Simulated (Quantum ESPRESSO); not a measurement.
# WS₂: electron bands

Tungstenite (WS₂) (space group R3m, No. 160), with a = 3.158 Å and c = 18.490 Å. The bands below were calculated in Quantum ESPRESSO with the PBEsol functional (a plane-wave cutoff of 844 eV). Dots are the computed points. Zero is the top of the valence band.

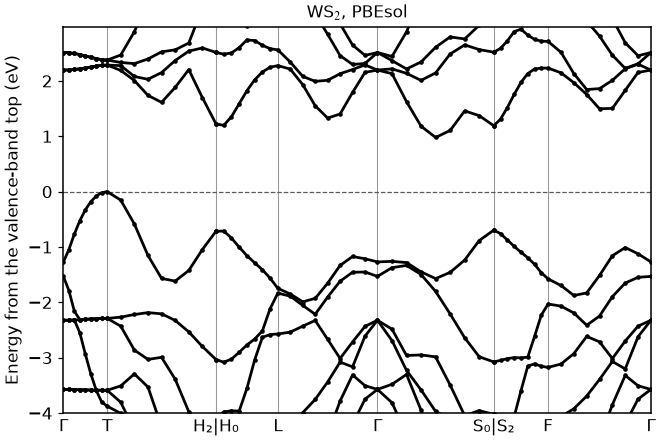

## Read from the plot

1. Where on the path is the highest filled state?
2. Where is the bottom of the conduction band?
3. Is the gap on this path direct, and how large is it?

## Answers

1. At T.
2. Between Γ and S₀ (about 50 % of the way from Γ).
3. Indirect, 0.98 eV; the smallest vertical gap is 1.89 eV.

PBEsol as a rule gives too small a gap, so the measured one is probably larger. The run leaves out spin–orbit coupling, which for W splits and shifts bands noticeably.

Wall times in the study that this comes from, which may hold more runs than are used here (Quantum ESPRESSO's pw.x, PBEsol, WS2, 3 atoms, cutoff 62 Ry), all on 4 MPI ranks of Arm Neoverse V1, shared host:

| run | k-mesh | wall time |
| --- | --- | --- |
| SCF | 8×8×8 | 46 s |
| bands at fixed density | – | 13 s |

Each time is that of one step. Some steps read the files of earlier runs, which need not all be listed here.

[This study's Quantum ESPRESSO runs used version 7.5.]
